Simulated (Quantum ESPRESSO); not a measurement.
# Zone-centre vibrations of GaAs

GaAs (space group F4̄3m, No. 216); a = 5.601 Å. The modes were computed with LDA in Quantum ESPRESSO (a plane-wave cutoff of 1197 eV and 8 × 8 × 8 k-points), at the computed lattice constants. Each line is drawn with a width of 6 cm⁻¹, chosen for the plot; the lines are those of transverse modes, and the longitudinal ones of polar modes lie higher.

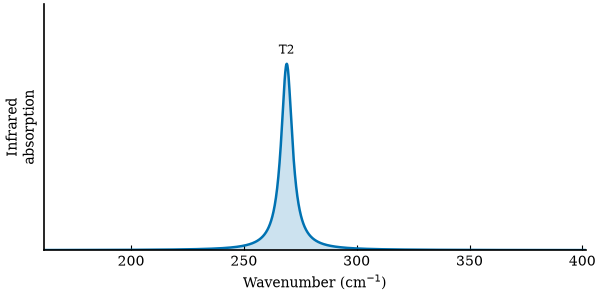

With two atoms in the primitive cell there are 3 optical modes. The two transverse ones lie at 269.0 cm⁻¹; the longitudinal one is lifted by its electric field.

Wall times in the study that this comes from, which may hold more runs than are used here (LDA, GaAs, 2 atoms, k-mesh 8×8×8, cutoff 88 Ry), on shared hosts:

| program | run | hardware | wall time |
| --- | --- | --- | --- |
| Quantum ESPRESSO's pw.x | SCF | 4 MPI ranks of Arm Neoverse V2 | 18 s |
| Quantum ESPRESSO's ph.x | phonons by linear response | 4 MPI ranks of Arm Neoverse V2 | 9.6 min |
| Quantum ESPRESSO's dynmat.x | zone-centre modes, IR and Raman | 1 thread of Arm Neoverse V2 | 0.48 s |

Each time is that of one step. Some steps read the files of earlier runs, which need not all be listed here.

[This study's Quantum ESPRESSO runs used version 7.5.]
